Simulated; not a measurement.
# Formation energy of K_Al in SrAl₂S₄

K on an Al site (K_Al) in SrAl₂S₄ (Cccm), in a supercell of 56 atoms. The energies are LDA results of an electronic-structure code, at geometries from PBEsol. Formation energies are given with chemical potentials of the pure elements. For Al that is the Al-rich limit. Other conditions shift all charge states alike, by an amount that depends on the compounds of K too. Each straight piece belongs to one charge state, whose charge is the slope; dots mark the transition levels.

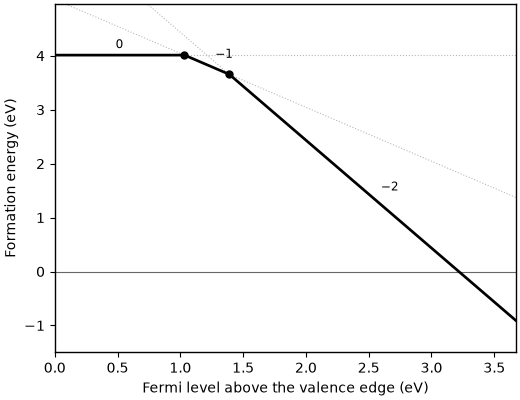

From the valence edge to the conduction edge the lowest charge state goes 0 → −1 → −2. The transition levels are ε(0/−1) = 1.03 eV and ε(−1/−2) = 1.39 eV above the valence edge. The formation energy is negative above about 3.2 eV; the crystal would take up the defect until the Fermi level leaves that range.

Charge states from 0 to −2 were run. The corrections for finite cell size reach 0.75 eV. LDA gives a gap of 3.67 eV, probably less than the measured one, and it can misplace deep levels by an eV or more. K is taken from the pure element. If one of its compounds is more stable under these conditions, the defect costs more, by the same amount in every charge state. The host's structure is taken as given; whether SrAl₂S₄ has it at room conditions isn't tested.

Unless a measurement is named, the values are calculated.

Wall times in the study that this comes from, which may hold more runs than are used here, all on 4 threads of Arm Neoverse V1, shared host:

| run | level | formula | atoms | charge | k-mesh | cutoff | wall time |
| --- | --- | --- | --- | --- | --- | --- | --- |
| SCF | LDA | KSr8Al15S32 | 56 | -2 | 1×1×1 | 420 eV | 17 s |
| SCF | LDA, spin-polarised | KSr8Al15S32 | 56 | -1 | 1×1×1 | 420 eV | 49 s |
| SCF | LDA | KSr8Al15S32 | 56 | 0 | 1×1×1 | 420 eV | 18 s |
| SCF | LDA, spin-polarised | KSr8Al15S32 | 56 | 0 | 1×1×1 | 420 eV | 49 s |
| SCF | LDA | SrAl2S4 | 28 | 0 | 1×1×2 | 420 eV | 6.2 s |
| SCF and bands | LDA | SrAl2S4 | 14 | 0 | 6×6×3 | 420 eV | 1.8 min |
| place-levels (post-processing) | LDA | KSr8Al15S32 | 56 | 0 | – | – | 0.25 s |

Each time is that of one step. Some steps read the files of earlier runs, which need not all be listed here.
